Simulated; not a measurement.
# How the atoms sit in WCl₆

WCl₆ in the trigonal space group R3̄, with a = 6.252 Å and c = 17.110 Å. The picture shows the structure after relaxing cell and atoms with r²SCAN.

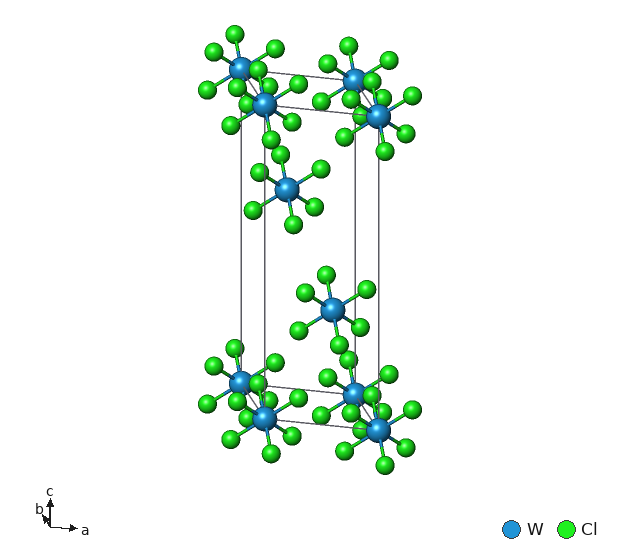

The frame is the conventional cell. Atoms beyond the cell are drawn where they complete the neighbours of those inside.

## Read from the plot

1. By how many Cl atoms is W surrounded, and in which shape?
2. And seen from Cl: to which atoms is it bound?
3. Which formula do these two numbers give?

## Answers

1. Six Cl, at the corners of a regular octahedron, 2.29 Å away.
2. To one W.
3. Each W has 6 bonds to Cl and each Cl has 1 to W, so there are 6/1 = 6 Cl for each W: WCl₆.

Whether WCl₆ takes this structure at room conditions isn't tested here.

Cost of the run (cell relaxation, r2SCAN, WCl6, 7 atoms, k-mesh 5×5×5, cutoff 500 eV): 63 s of wall time on 1 thread of Intel Xeon Platinum 8375C at 2.90GHz (Ice Lake), shared host.
